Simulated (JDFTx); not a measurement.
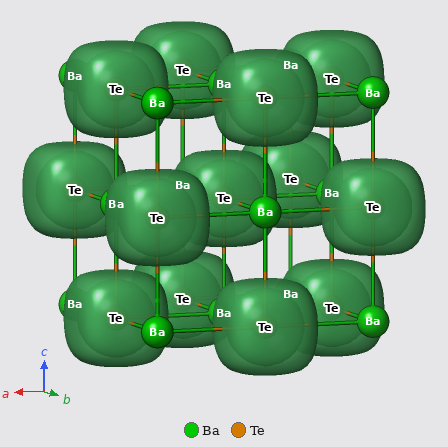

BaTe. Isosurface of the electron localisation function at 0.65 (green), seen at an oblique angle. Core shells and regions of very low density are left out. Sticks mark near contacts.

Space group Fm-3m; computed pressure about 2 GPa in this cell.

Level of theory: JDFTx 1.7.0 (patched build), Kohn-Sham DFT of a periodic cell, PBEsol, PseudoDojo-SR-PBEsol-0.4.1-standard.

Core electrons are replaced by pseudopotentials, and the valence fields are smoothed inside the atomic spheres.

Input

```
lattice \
    0.0000000000     6.4439660850     6.4439660850 \
    6.4439660850     0.0000000000     6.4439660850 \
    6.4439660850     6.4439660850     0.0000000000
coords-type Lattice
ion Ba     0.0000000000     0.0000000000     0.0000000000 1
ion Te     0.5000000000     0.5000000000     0.5000000000 1

ion-species pseudo/Ba.upf
ion-species pseudo/Te.upf
elec-cutoff 40 320
elec-ex-corr gga-PBEsol
kpoint-folding 7 7 7
elec-smearing Fermi 0.0018374661
elec-n-bands 19
electronic-SCF nIterations 100 energyDiffThreshold 1e-09
electronic-minimize nIterations 30 energyDiffThreshold 1e-7
converge-empty-states yes
forces-output-coords Cartesian

dump-name run.$VAR
dump End Ecomponents EigStats BandEigs Kpoints Forces Stress ElecDensity Dtot KEdensity
```

Command:

```sh
jdftx -c 1 -i BaTe.in -o BaTe.out
```

Below, planes, directions and counts refer to the conventional cell (a = 6.82 Å, b = 6.82 Å, c = 6.82 Å, α = 90.00°, β = 90.00°, γ = 90.00°).

> What do the ELF domains correspond to?

The ELF exceeds this value in four regions wrapped around Te (the valence shell of each), counted in one cell of 8 atoms. Any copies at cell faces, edges or corners count once.

Values along the shortest contacts:
Ba–Te (3.41 Å): the ELF peaks at about 0.70 in the valence shell of Te, 1.3 Å from its nucleus, and drops to about 0.15 between the two atoms (no localised pair shows between them).

Cost: a run of the PBEsol single point behind this (2 atoms in its input) took 2 min on one thread of Arm Neoverse V2. The host was shared, so the time is rough.
